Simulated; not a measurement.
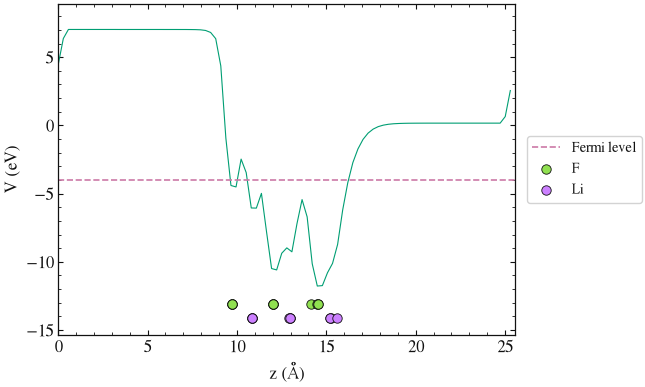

What does the plot show?

Plane-averaged electrostatic potential energy of an electron across the slab; circles at the bottom mark the heights of the atoms. System: a (111) slab cut from LiF (Fm-3m), ended by Li above and F below, 24 atoms in the cell, the slab at its places in the relaxed adsorbed structure. Level of theory: DFT PBE+D3(BJ), scalar-relativistic, plane waves, PAW, no spin polarisation, 3×3×1 k mesh, Gaussian smearing of 0.05 eV.

The work function is 4.19 eV at the right face and 11.06 eV at the left. The vacuum level is 6.87 eV higher at the left than at the right, so the slab carries a dipole along its normal; the ramp in the vacuum, at or near the edge of the plot, is the dipole correction that keeps each side flat. The outermost atoms are 5.9 Å apart, which leaves 19.7 Å of vacuum in a cell 25.6 Å high.

The atoms aren't at rest in this cell (largest force 2.4 eV/Å), so the relaxed material can differ.

The PBE+D3(BJ) single point behind this (24 atoms in its input) took 24 s of wall time on 2 threads of Arm Neoverse V1, with a peak memory of 0.98 GiB. The host was shared with other jobs. The program was a development build.
